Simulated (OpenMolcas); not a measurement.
# Ag⁴⁺ among point charges: CASSCF and CASPT2 levels and susceptibility

Aim: the splitting of the states of Ag⁴⁺ in the field of 6 point charges, its lowest levels with spin-orbit coupling and its magnetic susceptibility.

The numbers are computed with OpenMolcas 26.06 (state-averaged CASSCF and CASPT2, spin-orbit coupling by RASSI with atomic mean-field integrals), except any that are marked as measured or tabulated.

**1. Starting point**

| Item | Value |
| --- | --- |
| Species | Ag⁴⁺ (silver, Z = 47, 43 electrons) |
| Basis | ANO-RCC-VDZP [6s5p3d1f], 43 functions |
| Scalar Hamiltonian | DKH2, point nucleus |
| Inactive shells | 1s 2s 2p 3s 3p 3d 4s 4p |
| Active space | 7 electrons in 5 orbitals (4d) |
| Some configurations of this space | 4d⁷ |
| Orbitals | optimised for each spin and parity, averaged over all roots |

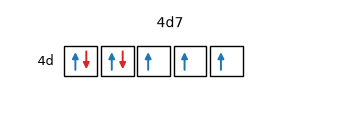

Outer shells as boxes.

The ion sits among 6 point charges of -1.7 e arranged as a trigonal prism (D3h), 2 Å from the ion, with a polar angle of 53.5° against the regular 49.1°.

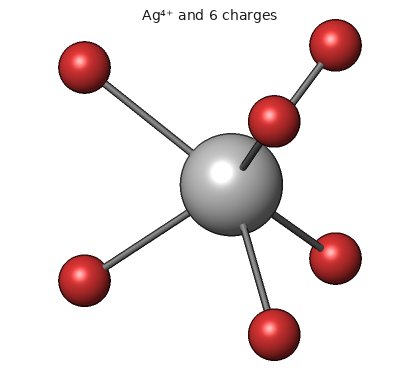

The ion and the point charges (red).

The work runs as a chain of OpenMolcas steps in one folder; each step below is one input file. Labels, J, g values, rates, χT and fits are worked out afterwards by a script from the matrices that RASSI stores.

**2. GATEWAY and SEWARD: basis and integrals**

Input file a.inp:

```
&GATEWAY
Coord
1

Ag 0.0 0.0 0.0
Basis=ANO-RCC-VDZP
Group=NoSym
NoMove
AngMom=0.0 0.0 0.0
AMFI
XField
6 Angstrom 0
1.608108 0.000000 1.189112 -1.700000
-0.804054 1.392662 1.189112 -1.700000
-0.804054 -1.392662 1.189112 -1.700000
1.608108 0.000000 -1.189112 -1.700000
-0.804054 1.392662 -1.189112 -1.700000
-0.804054 -1.392662 -1.189112 -1.700000
&SEWARD
```

Launch:

```sh
$ OMP_NUM_THREADS=1 MOLCAS_MEM=1689 MOLCAS_PROJECT=a pymolcas a.inp > a.log
```

Standard output:

```text
Basis set label: AG.ANO-RCC...6S5P3D1F.

      Electronic valence basis set:
      ------------------
      Associated Effective Charge  47.000000 au
      Associated Actual Charge     47.000000 au
      Nuclear Model: Point charge

      Shell  nPrim  nBasis  Cartesian Spherical Contaminant
         s      21       6        X
         p      18       5        X
         d      13       3                 X
         f       6       1                 X
                  Relativistic Douglas-Kroll-Hess integrals:
                    - DKH order of Hamiltonian: 2
                    - DKH order of Properties : 0
                  Atomic mean-field integrals
```

**3. CASSCF: quartets, 10 roots**

Input file a.inp:

```
&RASSCF
FileOrb=start.orb
Symmetry=1
Spin=4
nActEl=7 0 0
Inactive=18
Ras2=5
CIRoot=10 10 1
SDav=10
CIMx=300
Iter=120 100
PrWF=0.3
OrbListing=Nothing
MaxOrb=0
>>> COPY $Project.JobIph JOB001
```

Launch:

```sh
$ OMP_NUM_THREADS=1 MOLCAS_MEM=1689 MOLCAS_PROJECT=a pymolcas a.inp > a.log
```

start.orb holds the contracted functions of the basis, ordered by shell, or the orbitals of the step before.

Standard output (excerpt; [...] marks lines left out):

```text
[...]
      Number of active orbitals                  5
[...]
      Spin quantum number                      1.5
[...]
      Active orbitals                            5
[...]
      Number of CSFs                            10
      Number of root(s) required                10
[...]
      Convergence after  8 iterations
[...]
      Natural orbitals and occupation numbers for root  1
      sym 1:   2.000000   1.000000   2.000000   1.000000   1.000000
      Natural orbitals and occupation numbers for root  2
      sym 1:   2.000000   1.000000   2.000000   1.000000   1.000000
      Natural orbitals and occupation numbers for root  3
      sym 1:   1.000000   1.294960   1.705040   1.705040   1.294960
::    RASSCF root number  1 Total energy:  -5318.67169704
::    RASSCF root number  2 Total energy:  -5318.67169704
::    RASSCF root number  3 Total energy:  -5318.65778802
[...]
::    RASSCF root number  7 Total energy:  -5318.65124726
::    RASSCF root number  8 Total energy:  -5318.59018146
::    RASSCF root number  9 Total energy:  -5318.58486969
::    RASSCF root number 10 Total energy:  -5318.58486969
```

**4. Reference wave functions, doublets, 40 roots**

Input file a.inp:

```
&RASSCF
FileOrb=start.orb
Symmetry=1
Spin=2
nActEl=7 0 0
Inactive=18
Ras2=5
CIRoot=40 40 1
SDav=40
CIMx=300
Iter=120 100
PrWF=0.3
OrbListing=Nothing
MaxOrb=0
>>> COPY $Project.JobIph JOB002
```

Launch:

```sh
$ OMP_NUM_THREADS=1 MOLCAS_MEM=1689 MOLCAS_PROJECT=a pymolcas a.inp > a.log
```

Standard output (excerpt; [...] marks lines left out):

```text
[...]
      Number of active orbitals                  5
[...]
      Spin quantum number                      0.5
[...]
      Active orbitals                            5
[...]
      Number of CSFs                            40
      Number of root(s) required                40
[...]
      Convergence after  7 iterations
[...]
      Natural orbitals and occupation numbers for root  1
      sym 1:   0.809163   1.815330   1.185808   1.576820   1.612879
      Natural orbitals and occupation numbers for root  2
      sym 1:   1.576164   1.815211   1.613656   0.809163   1.185808
      Natural orbitals and occupation numbers for root  3
      sym 1:   1.572046   1.619956   1.572044   1.117977   1.117977
::    RASSCF root number  1 Total energy:  -5318.58768787
::    RASSCF root number  2 Total energy:  -5318.58768787
::    RASSCF root number  3 Total energy:  -5318.58714400
[...]
::    RASSCF root number 27 Total energy:  -5318.54236526
::    RASSCF root number 28 Total energy:  -5318.54221052
::    RASSCF root number 29 Total energy:  -5318.48679348
::    RASSCF root number 30 Total energy:  -5318.48679348
```

**5. State interaction with spin-orbit coupling**

Input file a.inp:

```
&RASSI
NrOfJobIphs=2 10 40
1 2 3 4 5 6 7 8 9 10
1 2 3 4 5 6 7 8 9 10 11 12 13 14 15 16 17 18 19 20 21 22 23 24 25 26 27
28 29 30 31 32 33 34 35 36 37 38 39 40
IphNames
JOB001
JOB002
EJob
SpinOrbit
DIPRint=1.0
SOCoupling=1000.0
Subsets=2
Property=9
'ANGMOM' 1 'ANGMOM' 2 'ANGMOM' 3 'MLTPL  1' 1 'MLTPL  1' 2 'MLTPL  1' 3
'AMFI' 1 'AMFI' 2 'AMFI' 3
SOProperty=3
'ANGMOM' 1 'ANGMOM' 2 'ANGMOM' 3
```

Standard output:

```text
SPIN-FREE ENERGIES:
  (Shifted by EMIN (a.u.) =      -5318.6716970396)

 SF State       Relative EMIN(au)   Rel lowest level(eV)    D:o, cm**(-1)      L_eff

     1             0.0000000000        0.0000000000              0.0000         3.0
     2             0.0000000032        0.0000000874              0.0007         3.0
     3             0.0139090192        0.3784836951           3052.6769         3.0
     4             0.0139090245        0.3784838386           3052.6780         3.0
     5             0.0145307756        0.3954025474           3189.1366         3.0
     6             0.0145331513        0.3954671936           3189.6580         3.0
     7             0.0204497770        0.5564667814           4488.2073         3.0
     8             0.0815155839        2.2181520393          17890.6027         1.1
    11             0.0840091691        2.2860059483          18437.8814         4.0
    12             0.0840091696        2.2860059630          18437.8815         4.0
    13             0.0845530429        2.3008055090          18557.2479         3.9
    14             0.0849186556        2.3107543372          18637.4906         4.1
    15             0.0849186556        2.3107543372          18637.4906         4.1
    16             0.0860403918        2.3412783341          18883.6833         4.0
    17             0.0860403940        2.3412783933          18883.6838         4.0
     9             0.0868273447        2.3626924125          19056.3995         1.0
    10             0.0868273530        2.3626926391          19056.4013         1.0
    18             0.0921003818        2.5061790626          20213.6973         4.0
    19             0.0921906817        2.5086362475          20233.5159         4.0
    20             0.1036675007        2.8209364027          22752.3865         4.3
    21             0.1071080142        2.9145575443          23507.4919         4.1
    22             0.1071080153        2.9145575739          23507.4922         4.1
    23             0.1096216229        2.9829563214          24059.1653         4.4
    24             0.1096216244        2.9829563638          24059.1656         4.4
    25             0.1156954098        3.1482324824          25392.2074         5.0
    26             0.1156954098        3.1482324824          25392.2074         5.0
    27             0.1167760519        3.1776382516          25629.3809         2.7
    28             0.1167760526        3.1776382715          25629.3811         2.7
    29             0.1169968639        3.1836468529          25677.8436         2.5
    30             0.1170215280        3.1843179979          25683.2567         5.0
    31             0.1170603420        3.1853741795          25691.7754         5.0
    32             0.1242680584        3.3815061339          27273.6863         4.9
    33             0.1242680584        3.3815061339          27273.6863         4.9
    34             0.1249680624        3.4005542148          27427.3194         2.2
    35             0.1249680663        3.4005543209          27427.3203         2.2
    36             0.1293317813        3.5192970555          28385.0450         3.0
    37             0.1293317830        3.5192971014          28385.0454         3.0
    38             0.1294865188        3.5235076761          28419.0060         2.1
    39             0.1849035599        5.0314821869          40581.6406         3.0
    40             0.1849035599        5.0314821869          40581.6406         3.0
Eigenvalues of complex Hamiltonian:
   -----------------------------------
  (Shifted by EMIN (a.u.) =      -5318.6716970396)

 SO State       Relative EMIN(au)   Rel lowest level(eV)    D:o, cm**(-1)     J-value

     1            -0.0148476132        0.0000000000              0.0000         3.0
     2            -0.0148476132        0.0000000000              0.0000         3.0
     3            -0.0128354002        0.0547551053            441.6297         3.7
     4            -0.0128354002        0.0547551053            441.6297         3.7
     5            -0.0086751836        0.1679603681           1354.6917         4.1
     6            -0.0086751836        0.1679603681           1354.6917         4.1
     7            -0.0037856095        0.3010124564           2427.8292         4.3
     8            -0.0037856095        0.3010124564           2427.8292         4.3
     9            -0.0037775390        0.3012320646           2429.6005         1.7
    10            -0.0037775390        0.3012320646           2429.6005         1.7
    11             0.0081928899        0.6269640301           5056.8059         3.3
    12             0.0081928899        0.6269640301           5056.8059         3.3
    13             0.0099401390        0.6745090996           5440.2828         3.2
    14             0.0099401390        0.6745090996           5440.2828         3.2
    15             0.0107168385        0.6956441697           5610.7486         1.6
    16             0.0107168385        0.6956441697           5610.7486         1.6
    17             0.0113035749        0.7116100799           5739.5224         2.6
    18             0.0113035749        0.7116100799           5739.5224         2.6
    19             0.0186966445        0.9127857537           7362.1136         2.7
    20             0.0186966445        0.9127857537           7362.1136         2.7
    21             0.0207060778        0.9674652202           7803.1332         1.4
    22             0.0207060778        0.9674652202           7803.1332         1.4
    23             0.0250815410        1.0865276382           8763.4364         2.2
    24             0.0250815410        1.0865276382           8763.4364         2.2
    25             0.0281853691        1.1709871040           9444.6479         1.1
    26             0.0281853691        1.1709871040           9444.6479         1.1
    27             0.0310237207        1.2482225850          10067.5941         1.7
    28             0.0310237207        1.2482225850          10067.5941         1.7
    29             0.0723688195        2.3732800371          19141.7944         4.1
    30             0.0723688195        2.3732800371          19141.7944         4.1
    31             0.0727554593        2.3838010443          19226.6521         1.3
    32             0.0727554593        2.3838010443          19226.6521         1.3
    33             0.0748272194        2.4401765078          19681.3508         1.8
    34             0.0748272194        2.4401765078          19681.3508         1.8
    35             0.0751915408        2.4500901982          19761.3101         2.4
    36             0.0751915408        2.4500901982          19761.3101         2.4
    37             0.0765447219        2.4869121323          20058.2991         2.2
    38             0.0765447219        2.4869121323          20058.2991         2.2
    39             0.0768795274        2.4960226536          20131.7804         4.3
    40             0.0768795274        2.4960226536          20131.7804         4.3
    41             0.0780652672        2.5282882768          20392.0202         2.4
Weights of the five most important spin-orbit-free states for each spin-orbit state.

 SO State  Total energy (au)           Spin-free states, spin, and weights
 -------------------------------------------------------------------------------------------------------
    1        -0.014848       1 1.5  0.4346    2 1.5  0.4346    5 1.5  0.0534    6 1.5  0.0534   18 0.5  0.0114
    2        -0.014848       1 1.5  0.4346    2 1.5  0.4346    5 1.5  0.0534    6 1.5  0.0534   18 0.5  0.0114
    3        -0.012835       1 1.5  0.3663    2 1.5  0.3663    3 1.5  0.0929    4 1.5  0.0929    6 1.5  0.0269
    4        -0.012835       1 1.5  0.3663    2 1.5  0.3663    3 1.5  0.0929    4 1.5  0.0929    6 1.5  0.0269
    5        -0.008675       2 1.5  0.2789    1 1.5  0.2789    3 1.5  0.1672    4 1.5  0.1672    7 1.5  0.0587
    6        -0.008675       2 1.5  0.2789    1 1.5  0.2789    3 1.5  0.1672    4 1.5  0.1672    7 1.5  0.0587
    7        -0.003786       7 1.5  0.2350    4 1.5  0.2312    3 1.5  0.2312    2 1.5  0.1323    1 1.5  0.1323
    8        -0.003786       7 1.5  0.2350    4 1.5  0.2312    3 1.5  0.2312    2 1.5  0.1323    1 1.5  0.1323
    9        -0.003778       5 1.5  0.4814    6 1.5  0.4813   15 0.5  0.0175   14 0.5  0.0175   33 0.5  0.0008
   10        -0.003778       5 1.5  0.4814    6 1.5  0.4813   15 0.5  0.0175   14 0.5  0.0175   33 0.5  0.0008
   11         0.008193       1 1.5  0.2494    2 1.5  0.2494    7 1.5  0.2095    3 1.5  0.1372    4 1.5  0.1372
   12         0.008193       1 1.5  0.2494    2 1.5  0.2494    7 1.5  0.2095    3 1.5  0.1372    4 1.5  0.1372
```

Time for these steps: 11 s (1 thread of Arm Neoverse V1, shared host).

Spin-free states, with their symmetry labels:

| state | degeneracy | E (cm-1) | free-ion L (%) |
| --- | --- | --- | --- |
| 4E | 2 | 0 | F (100) |
| 4E | 2 | 3053 | F (100) |
| 4A1 | 1 | 3189 | F (100) |
| 4A2 | 1 | 3190 | F (100) |
| 4A2 | 1 | 4488 | F (97) |
| 4A2 | 1 | 17891 | P (97) |
| 2E | 2 | 18438 | G (83) |
| 2A1 | 1 | 18557 | G (95) |
| 2E | 2 | 18637 | G (88) |
| 2E | 2 | 18884 | G (90) |
| 4E | 2 | 19056 | P (100) |
| 2A2 | 1 | 20214 | G (100) |
| 2A1 | 1 | 20234 | G (100) |
| 2A2 | 1 | 22752 | H (75) |
| 2E | 2 | 23507 | H (55) |
| 2E | 2 | 24059 | H (75) |
| 2E | 2 | 25392 | H (100) |
| 2E | 2 | 25629 | P (71) |
| 2A2 | 1 | 25678 | P (73) |
| 2A1 | 1 | 25683 | H (100) |
| 2A2 | 1 | 25692 | H (100) |
| 2E | 2 | 27274 | H (88) |
| 2E | 2 | 27427 | D (93) |
| 2E | 2 | 28385 | D (71) |

With spin-orbit coupling:

| E (cm-1) | Degeneracy | Label | 2S+1 | g |
| --- | --- | --- | --- | --- |
| 0.0 | 2 | E1/2 | 4 | 0.00 0.00 9.74 |
| 441.6 | 2 | E1/2 | 4 | 0.00 0.00 6.25 |
| 1355 | 2 | E3/2 | 4 | 0.00 0.00 2.89 |
| 2428 | 2 | E1/2 | 4 | 0.26 5.26 5.26 |
| 2430 | 2 | E3/2 | 4 | 0.00 0.00 11.92 |
| 5057 | 2 | E1/2 | 4 | 0.54 1.59 1.59 |
| 5440 | 2 | E3/2 | 4 | 0.00 0.00 3.86 |
| 5611 | 2 | E1/2 | 4 | 0.00 0.00 8.20 |
| 5740 | 2 | E1/2 | 4 | 0.00 0.00 7.25 |
| 7362 | 2 | E1/2 | 4 | 0.48 0.48 1.35 |
| 7803 | 2 | E1/2 | 4 | 0.00 0.00 4.47 |
| 8763 | 2 | E3/2 | 4 | 0.00 0.00 4.20 |
| 9445 | 2 | E3/2 | 4 | 0.00 0.00 1.07 |
| 10068 | 2 | E1/2 | 4 | 0.81 0.81 1.84 |
| 19142 | 2 | E1/2 | 2 | 0.95 4.43 4.43 |
| 19227 | 2 | E3/2 | 4 | 0.00 0.00 5.29 |
| 19681 | 2 | E3/2 | 2 | 0.00 0.00 9.91 |
| 19761 | 2 | E1/2 | 4 | 0.90 0.90 2.13 |
| 20058 | 2 | E1/2 | 4 | 0.93 1.34 1.34 |
| 20132 | 2 | E3/2 | 2 | 0.00 0.00 3.00 |
| 20392 | 2 | E1/2 | 4 | 0.01 0.01 6.98 |
| 20587 | 2 | E3/2 | 4 | 0.00 0.00 4.17 |
| 21127 | 2 | E1/2 | 2 | 0.05 0.05 6.49 |
| 21719 | 2 | E1/2 | 2 | 0.06 0.06 7.84 |

The table of states holds 24 of 33 computed; the rest, higher up, is left out. Labels of spin-orbit levels are those of the rotation subgroup (D3 for D3h). Principal g values are given for doublets only; a zero marks a field direction without first-order Zeeman splitting.

Powder χT (cm³ K/mol): 2.97 at 2 K, 2.99 at 5 K, 3.02 at 10 K, 3.08 at 20 K, 3.24 at 50 K, 3.52 at 100 K, 3.77 at 150 K, 3.96 at 200 K, 4.11 at 250 K, 4.22 at 300 K.

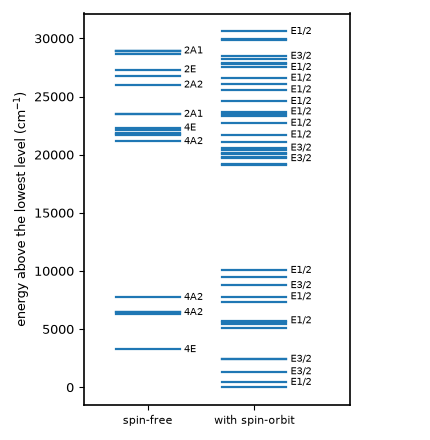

The states in the field without (left) and with (right) spin-orbit coupling.

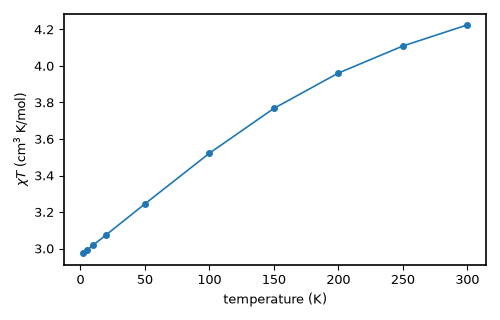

χT against temperature.

(Part 1 of 2 ends here.)
